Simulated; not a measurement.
# Cl on TiSi2 (001)

The task, for TiSi2: prepare the clean (001) slab, then compare the adsorption sites of Cl.

Computed with an electronic-structure code (DFT PBE+D3(BJ), scalar-relativistic, plane waves, PAW, unless a step's input says otherwise).

2 further runs of the same task are left out: 1 that didn't finish, 1 set aside as unsound or not needed.

### 1 The system as given

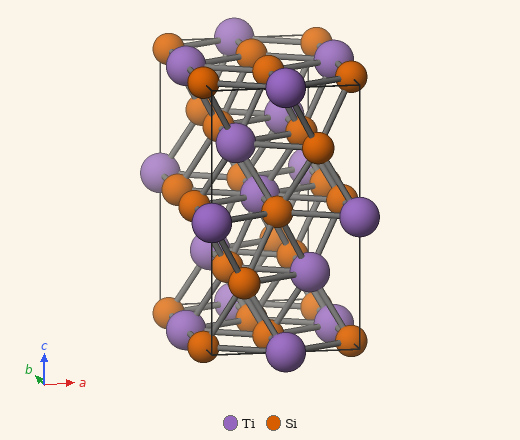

Start, viewed slightly off an axis; titanium purple, silicon orange. The cell drawn here is the conventional one.

Coordinates:

```
Ti Si
1.0
     0.00000    4.06443    4.23073
     2.36729    0.00000    4.23073
     2.36729    4.06443    0.00000
Ti Si
2 4
Direct
  0.75000 0.75000 0.75000
  0.50000 0.50000 0.50000
  0.08655 0.41345 0.08655
  0.41345 0.08655 0.41345
  0.16345 0.83655 0.16345
  0.83655 0.16345 0.83655
```

This cell was relaxed beforehand with the same method: volume 13.57 Å³/atom, gap on the mesh none (metal).

### 2 The slab

Miller indices refer to the conventional cell of the relaxed bulk, Fddd (No. 70): a = 4.735 Å, b = 8.129 Å, c = 8.461 Å, α = 90.00°, β = 90.00°, γ = 90.00°.

A (001) slab, 8.5 Å thick as cut, with 17 Å of vacuum; its outer planes are TiSi2 (top) and TiSi2 (bottom).

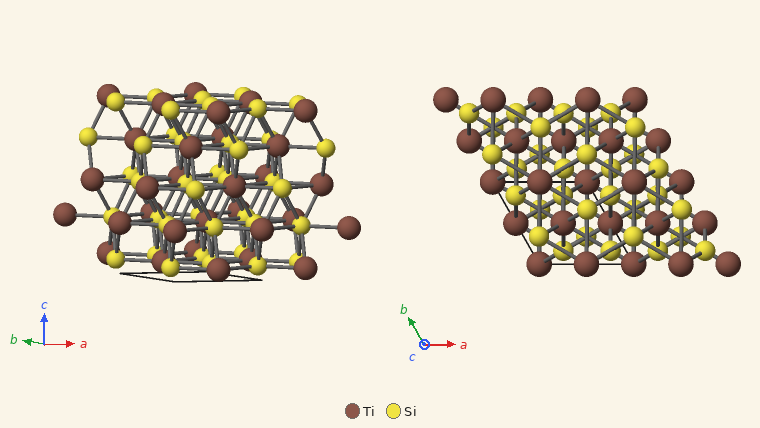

The slab as cut, seen from the side (left, normal up) and from above (right); titanium brown, silicon yellow. 2×2 surface cells are drawn, with atoms on the cell's edges repeated; the outline under the slab is one cell, and the vacuum is left out.

### 3 The clean surface, relaxed

Contents of input.yaml:

```yaml
crystal:
  lattice:
    - [4.7035829151, 0.0, 0.0]
    - [-2.3206826711, 4.0912252662, 0.0]
    - [0.0, 0.0, 25.4614611135]
  atoms:
    - { symbol: Ti, position: [0.5, 0.0, 0.3338378722] }
    - { symbol: Si, position: [0.1634549968, 0.3365450032, 0.3338378722] }
    - { symbol: Si, position: [0.8365450032, 0.6634549968, 0.3338378722] }
    - { symbol: Ti, position: [0.0, 0.0, 0.4169189361] }
    - { symbol: Si, position: [0.3365450032, 0.6634549968, 0.4169189361] }
    - { symbol: Si, position: [0.6634549968, 0.3365450032, 0.4169189361] }
    - { symbol: Ti, position: [0.0, 0.5, 0.5] }
    - { symbol: Si, position: [0.6634549968, 0.8365450032, 0.5] }
    - { symbol: Si, position: [0.3365450032, 0.1634549968, 0.5] }
    - { symbol: Ti, position: [0.5, 0.5, 0.5830810639] }
    - { symbol: Si, position: [0.8365450032, 0.1634549968, 0.5830810639] }
    - { symbol: Si, position: [0.1634549968, 0.8365450032, 0.5830810639] }
    - { symbol: Ti, position: [0.5, 0.0, 0.6661621278] }
    - { symbol: Si, position: [0.1634549968, 0.3365450032, 0.6661621278] }
    - { symbol: Si, position: [0.8365450032, 0.6634549968, 0.6661621278] }
basis:
  ecutwfc: 420
kpoints:
  mp_grid: { grid: [7, 7, 1] }
hamiltonian:
  xc: pbe
  dispersion: d3bj
scf:
  occupations: { method: gaussian, width: 0.1 }
output:
  forces: true
  eigenvalues: true
  write_density: true
  write_potential: true
  elf: true
  volumetric_format: npy
relax:
  adjacent_minimum: "off"
  f_tol: 0.03
  max_steps: 70
  constraints: [{ sites: [0, 1, 2, 3, 4, 5] }]
efield:
  axis: 3
  dipole_correction: true
  ramp_width: 0.04
```

The run is started by

```sh
$ dft run input.yaml --threads 2 --pin off --max-ram 5120MiB --backend cpu --events-out ev --progress --plain --runs-dir out
```

The log of the run:

```text
Warning: RAYON_NUM_THREADS=2 ignored (pool sized by the plan → 2); use --threads N
Engine: dft, aarch64-unknown-linux-gnu
Pseudopotentials: kind: paw
Pseudopotential: Ti, paw, valence charge 12, recommended cutoff 420 eV (normal), Ti.paw
Pseudopotential: Si, paw, valence charge 4, recommended cutoff 420 eV (normal), Si.paw
Functional definition: PBE
  parameter kappa = 0.804
  parameter beta = 0.06672455060314922
  exchange = pbe_x(kappa = kappa, mu = beta*pi^2/3)
  correlation = pbe_c(beta = beta)
Crystal: 15 atoms, lattice volume = 489.966 Å³
Basis set: ecut = 420 eV, 9571 PW (Γ), exchange–correlation on 64×64×360 points (8 copies of the dense FFT grid, shifted against one another)
Bands: 65, of which v1, the nominal top of the filled ones, is band 50 counted from 1 (49 counted from 0)
Symmetry: 2 space group operations
k-points: 25 of 49
Non-local potential: Ti, projectors of the file, l = 0: 3, l = 1: 2, l = 2: 3, l = 3: 1
Non-local potential: Si, projectors of the file, l = 0: 2, l = 1: 2, l = 2: 2
PAW form: soft (Blöchl's): semilocal exchange-correlation on the pseudo side does not see the compensation charge
PAW one-centre angular grid: Ti, 590 points (default); XC on 64 Gauss nodes
PAW one-centre angular grid: Si, 110 points (default); XC on 64 Gauss nodes
Initial density: superposition of atomic densities (neutral atoms: chi_scale 0, normalization atom), corrected by the library's trained network
Initial wavefunctions: pseudopotential atomic-orbital guess
Functional: x = pbe(κ = 0.804, μ = 0.2195149727645171), c = pbe(β = 0.06672455060314922)
SCF iter   1: F=—  HF=-18866.783021 eV  |F-HF|=—  |Δ(HF+E_count)|=         —  Δρ=7.34e-3  dr2=2.06e0  ethr=1.77e-3  p=0.000 e·Å  D=1.89e-14 V/Å  ΔV_dip=-0.00 eV  dr2_dipole=9.85e-5  V_vac-E_F(+/−)=4.06/4.06 eV  ⟨swp⟩=9.7  Hψ=8613  notcnv=0
efield: sawtooth ramp at fractional position 0.9800 (placed from the atoms, in the widest stretch of the axis that holds none; the zero of the levels goes with the place), width 0.0400; the density the first Hamiltonian is built on has a dipole p = 0.000 e·Å; the dipole correction subtracts the counter field D = 1.89e-14 V/Å, which shifts the + side's vacuum level by -0.00 eV against the − side's; the planar-averaged density in the ramp window peaks in size at 6.9e-6 e/Å³
preconditioner: auto → LDOS  [metal: Δε(μ)=0.040 eV  Ē_g=5.914 eV  σ=0.100 eV  W_gap=0.22  n_scr=82 (ndim 8)  ℏωp=13.0 eV  f_vac=0.509  D(μ)=7.71/eV (n_scr^D=42)  β→1.0]
SCF iter   2: F=—  HF=-18866.716416 eV  |F-HF|=—  |Δ(HF+E_count)|=   6.66e-2  Δρ=2.52e-3  dr2=2.12e-1  ethr=1.77e-3  p=-0.001 e·Å  D=-2.94e-4 V/Å  ΔV_dip=0.01 eV  dr2_dipole=2.33e-4  V_vac-E_F(+/−)=3.78/3.77 eV  ⟨swp⟩=2.0  Hψ=2032  notcnv=0  defer=153
SCF iter   3: F=—  HF=-18866.708069 eV  |F-HF|=—  |Δ(HF+E_count)|=   8.35e-3  Δρ=6.36e-4  dr2=7.40e-3  ethr=2.12e-4  p=-0.000 e·Å  D=-8.48e-5 V/Å  ΔV_dip=0.00 eV  dr2_dipole=1.45e-5  V_vac-E_F(+/−)=3.79/3.79 eV  ⟨swp⟩=2.0  Hψ=2063  notcnv=0  defer=158
SCF iter   4: F=—  HF=-18866.707791 eV  |F-HF|=—  |Δ(HF+E_count)|=   2.78e-4  Δρ=1.95e-4  dr2=2.95e-4  ethr=7.40e-6  p=-0.000 e·Å  D=-4.13e-5 V/Å  ΔV_dip=0.00 eV  dr2_dipole=9.49e-7  V_vac-E_F(+/−)=3.79/3.79 eV  ⟨swp⟩=2.0  Hψ=2361  notcnv=0  defer=154
SCF iter   5: F=—  HF=-18866.707844 eV  |F-HF|=—  |Δ(HF+E_count)|=   5.32e-5  Δρ=4.78e-5  dr2=2.43e-5  ethr=2.95e-7  p=-0.000 e·Å  D=-1.49e-5 V/Å  ΔV_dip=0.00 eV  dr2_dipole=4.25e-11  V_vac-E_F(+/−)=3.79/3.79 eV  ⟨swp⟩=2.2  Hψ=2344  notcnv=0  defer=154
SCF iter   6: F=-18866.707849 eV  HF=-18866.707852 eV  |F-HF|=2.37e-6  |Δ(HF+E_count)|=   7.76e-6  Δρ=2.07e-5  dr2=5.35e-6  ethr=2.25e-8  p=-0.000 e·Å  D=-7.86e-6 V/Å  ΔV_dip=0.00 eV  dr2_dipole=1.18e-9  V_vac-E_F(+/−)=3.79/3.79 eV  ⟨swp⟩=30.3  Hψ=20120  notcnv=0
SCF 1 converged in 6 iterations: F = -18866.707849 eV  dr2 = 5.35e-6
relax step   1: F+E_penalty+E_count = -18866.70784940 eV  Δ(F+E_penalty+E_count) = +0.000e0 eV  max|allowed force component| = 3.418e-1 eV/Å  Δτ_max = 0.0000 Å  (6 SCF iters, dr2 threshold 2.25e-5 eV, accepted)
[... 12 lines left out ...]
relax step   2: F+E_penalty+E_count = -18866.72849332 eV  Δ(F+E_penalty+E_count) = -2.064e-2 eV  max|allowed force component| = 6.685e-2 eV/Å  Δτ_max = 0.0680 Å  (6 SCF iters, dr2 threshold 7.30e-6 eV, accepted)
[... 9 lines left out ...]
relax step   3: F+E_penalty+E_count = -18866.73058364 eV  Δ(F+E_penalty+E_count) = -2.090e-3 eV  max|allowed force component| = 3.878e-2 eV/Å  Δτ_max = 0.0120 Å  (6 SCF iters, accepted)
[... 10 lines left out ...]
relax step   4: F+E_penalty+E_count = -18866.73058641 eV  Δ(F+E_penalty+E_count) = -2.769e-6 eV  max|allowed force component| = 4.644e-2 eV/Å  Δτ_max = 0.0198 Å  (7 SCF iters, accepted)
[... 9 lines left out ...]
relax step   5: F+E_penalty+E_count = -18866.73157677 eV  Δ(F+E_penalty+E_count) = -9.904e-4 eV  max|allowed force component| = 1.861e-2 eV/Å  Δτ_max = 0.0113 Å  (6 SCF iters, accepted)
WARN: The input density's exchange-correlation potential varies sharply where the density is thin. Do not read a vacuum level from v_tot or v_xc, or from such a field of the output density. On a cell that repeats whose density bears no net charge and no dipole along the vacuum's axis use v_es (v_loc + v_h of the components); under efield.dipole_correction with no amplitude use v_es + v_field, which holds any external_charges[].barrier, or the levels of the report's work_function block, which leave it out; under a non-zero efield.amplitude the vacuum is tilted and has no level; on a cell that repeats and bears such a dipole with no correction it is tilted too, and efield.dipole_correction with no amplitude gives each side of its ramp a level where efield: is served; in a cell that repeats whose density bears a net charge (total_charge, or a fill off its count) it is curved and has none; of a slab under crystal.periodic whose density bears no net charge use v_es, which has a level on each side, short of where the two are joined; of another it falls or rises all the way out and has none; of a slab beside external_charges read slab_vacuum_level instead, which it has where they leave it neutral. The grid or the basis barely resolves most such structure, and the values can differ between equally converged runs; as a rule a tighter scf.convergence.dr2_threshold does not remove it. Where the density itself ripples (under the LDA too) a higher basis.ecutwfc lessens it. The files hold the spikes' plane waves up to the density's cutoff. Files: v_tot and the like, and their columns of v_z.tsv (output.write_potential); v_xc and the like, and their columns of v_comp_z.tsv (output.write_potential_components); where files of the output density stand in their place, no point of their own thin density is over the threshold below, and this is of outcome.potential() and, of a run that writes arrays (npy), the arrays of these names. Measured: with its Gaussian average of σ = 0.25 Å subtracted twice, the exchange-correlation potential is over 0.1 eV at 34 of the grid points where the equally averaged density (valence and model cores) is under 1e-3 e/Å³, and 0.132 eV at the most among them, at an averaged density of 1.3e-7 e/Å³. See output.write_potential in the manual, Limitations
SCF converged after 6 iterations
Free energy (F): -18866.731577 eV
Harris-Foulkes:  -18866.731577 eV  (|F-HF|=3.37e-8)
Internal energy: -18866.687280 eV  (E = F + TS)
E sigma→0 (E₀):  -18866.709429 eV
Entropy (-TS):   -0.044296 eV (-2.953 meV/atom)
Fermi energy:    3.438566 eV
Dipole field:    D = 0.003123 V/Å  (p = 0.008457 e·Å, saw-weighted, corrected)
Work function:   Φ+ = 3.7112 eV   Φ− = 3.7907 eV
Levels:          The Fermi level and band energies are counted from a zero that moves with the ramp; work functions are not
--- Per-component energies (eV) ---
  E_band       = -1471.804993
  E_kinetic    = 1791.904366
  E_local      = -73519.576772  (includes V_loc(G=0)·N_el)
  E_nonlocal   = 295.437785
  E_hartree    = 35968.679047
  E_xc         = -1052.998597
  E_vxc        = -1095.889386  (∫ρ·V_xc dr)
  E_paw        = -10365.981752  (= ΣΔE_a)
  E_vpaw       = -881.031934  (= ΣTr[D̂ρ^β])
  E_aug_tail   = 0.000613  (compensation charges beyond the density's cutoff)
  E_efield     = 0.000013  (sawtooth field / dipole correction)
  E_vefield    = -0.006316  (∫n·V_field dr)
  E_ewald      = 28022.361466
  E_disp       = -6.513449  (pairwise vdW)
  E_smearing   = -0.044296  (= −TS)
  E_closure    = 0.000000  (closes the sum)
  Σ components = -18866.731577   (vs F -18866.731577, Δ=0.00e0)
--- Forces (eV/Å), atoms counted from 1 ---
  atom   1  Ti     0.00000000     0.00000000    -0.33081192
  atom   2  Si    -0.00674988     0.21808525    -0.16217316
  atom   3  Si     0.00674988    -0.21808525    -0.16217316
  atom   4  Ti     0.00000000     0.00000000     0.33491330
  atom   5  Si     0.03855230    -0.08987993     0.15340184
  atom   6  Si    -0.03855230     0.08987993     0.15340184
  atom   7  Ti     0.00000000     0.00000000     0.01860540
  atom   8  Si    -0.00229775     0.00234505     0.00352371
  atom   9  Si     0.00229775    -0.00234505     0.00352371
  atom  10  Ti     0.00000000     0.00000000    -0.00771125
  atom  11  Si    -0.00595809     0.00211892    -0.00022004
  atom  12  Si     0.00595809    -0.00211892    -0.00022004
  atom  13  Ti     0.00000000     0.00000000    -0.00684712
  atom  14  Si     0.00001617     0.00175053     0.00144791
  atom  15  Si    -0.00001617    -0.00175053     0.00144791
  max |Σ_I F_I| component: 1.09e-4 eV/Å
--- Band table (eV; the first three rows and the last of 25) ---
  k-point 0: bands = ["-53.4848", "-53.4535", "-52.9166", "-52.8770", "-52.8271", "-29.9412", "-29.9114", "-29.7522", "-29.7267", "-29.6883", "-29.6595", "-29.2907", "-29.2720", "-29.2485", "-29.2438", "-29.2239", "-29.1942", "-29.1667", "-29.1346", "-29.1244", "-9.2293", "-8.4880", "-7.2860", "-5.7741", "-4.2238", "-2.2561", "-2.0025", "-1.8897", "-1.8520", "-1.5290", "-1.4761", "-1.2729", "-0.9510", "-0.6057", "-0.3728", "-0.3341", "-0.2613", "0.2743", "0.4252", "0.7775", "1.0884", "1.2557", "1.4222", "1.5943", "1.6365", "1.9622", "2.0899", "2.1686", "2.1708", "2.6799", "3.6995", "3.7511", "3.9236", "3.9357", "4.0120", "4.2287", "4.3170", "4.4756", "5.0127", "6.4616", "6.4890", "6.5368", "6.5976", "6.6290", "6.7044"]
[... 3 lines left out ...]
--- Relaxed structure (5 steps of the walk, 5 accepted, 0 SCFs on fresh bases) ---
  F+E_penalty+E_count = -18866.73157677 eV   max|allowed force component| = 1.861e-2 eV/Å
  atoms:
    - { symbol: Ti, position: [0.5, 0.0, 0.3338378722] }
    - { symbol: Si, position: [0.1634549968, 0.3365450032, 0.3338378722] }
    - { symbol: Si, position: [0.8365450032000001, 0.6634549968, 0.3338378722] }
    - { symbol: Ti, position: [0.0, 0.0, 0.4169189361000001] }
    - { symbol: Si, position: [0.3365450032, 0.6634549968, 0.4169189361000001] }
    - { symbol: Si, position: [0.6634549968, 0.3365450032, 0.4169189361000001] }
    - { symbol: Ti, position: [0.0, 0.5, 0.5005430226514644] }
    - { symbol: Si, position: [0.6609166653961587, 0.8371109090572553, 0.5005739853008364] }
    - { symbol: Si, position: [0.3390833346038413, 0.16288909094274487, 0.5005739853008364] }
    - { symbol: Ti, position: [0.5, 0.5, 0.5845639010698824] }
    - { symbol: Si, position: [0.837291592823479, 0.16190820264881942, 0.5839793864924039] }
    - { symbol: Si, position: [0.16270840717652107, 0.8380917973511807, 0.5839793864924039] }
    - { symbol: Ti, position: [0.5, 0.0, 0.6685669323572988] }
    - { symbol: Si, position: [0.15339603390300072, 0.3316810457232109, 0.6680124068984534] }
    - { symbol: Si, position: [0.8466039660969993, 0.6683189542767891, 0.6680124068984534] }
```

It took 5 min on 2 threads of Arm Neoverse V1, shared host; peak memory 1.1 GiB.

The steps of the relaxation:

| step | E - E(step 1) (eV/cell) | largest force component (eV/Å) |
| --- | --- | --- |
| 1 | 0.0000 | 0.3418 |
| 2 | -0.0206 | 0.0669 |
| 3 | -0.0227 | 0.0388 |
| 4 | -0.0227 | 0.0464 |
| 5 | -0.0237 | 0.0186 |

Step 1 is the start.

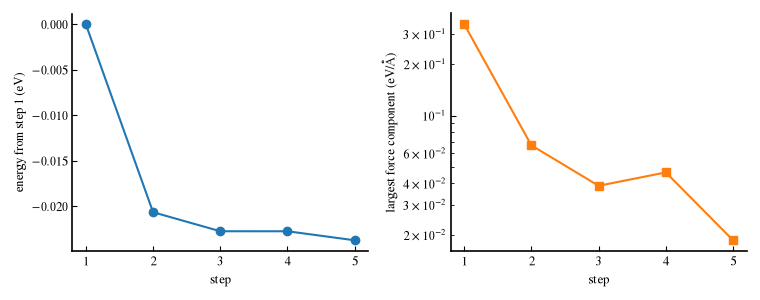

Energy and largest force along the relaxation.

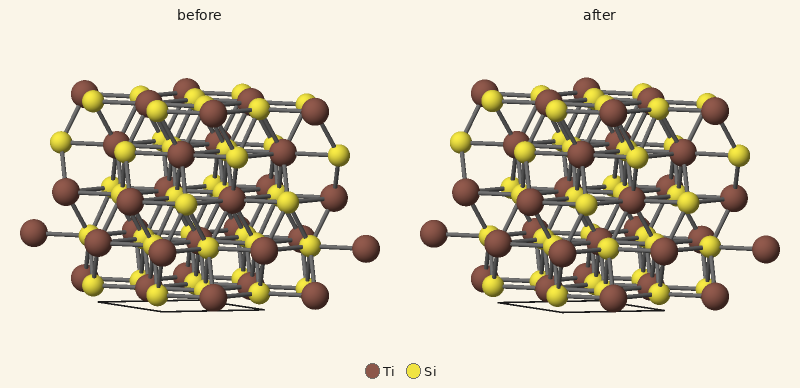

Before and after, at one scale. The change is too small to see at this scale.

The cell repeats along c, and a dipole correction in the vacuum removes the field between the copies.

Atoms 1, 2, 3, 4, 5, 6, counted from 1, stay fixed.

Read from this run: work function 3.71 eV (top face), 3.79 eV (bottom face); dipole along +c 0.008 e·Å per cell.

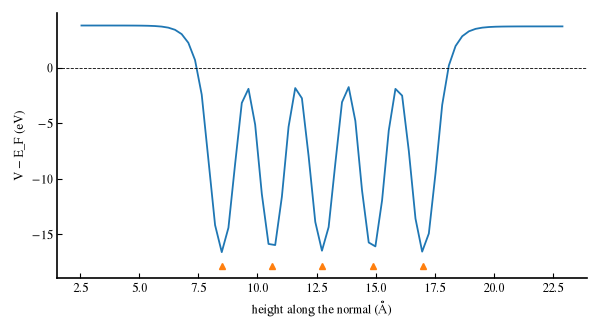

Plane-averaged electrostatic potential energy of an electron across the slab, counted from the Fermi level; triangles mark the atomic planes. The flat parts are the vacuum levels.

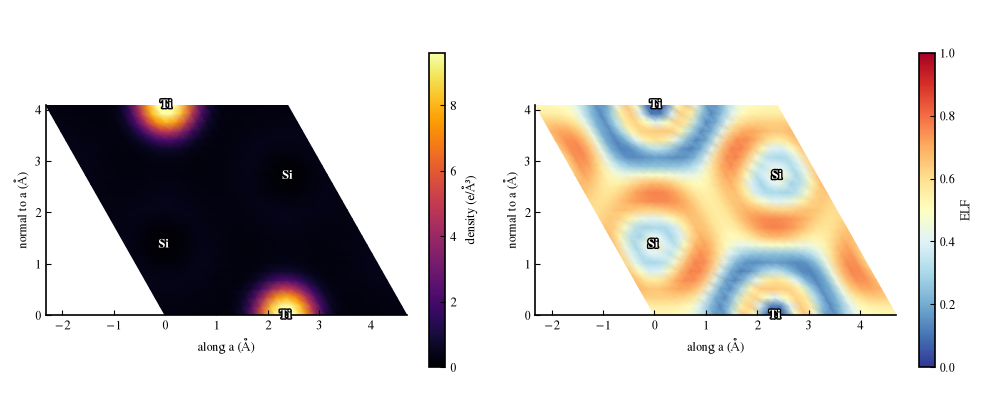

Density (left) and ELF (right) in a lattice plane of the grid's cell (edges 4.70 and 4.70 Å, at 0.334 of the third edge), which holds Ti and Si. Only atoms in the plane are labelled. Both are smooth fields of the valence electrons: close to the nuclei they are not physical.

Maxima of ELF outside the ion cores: 0.81 beside Si, off the lines to its neighbours, 1.0 Å from Si; 0.77 on the Si–Si line, 1.0 Å from Si; 0.77 on the Si–Ti line, 0.9 Å from Si.

(Continued in part 2 of 4.)
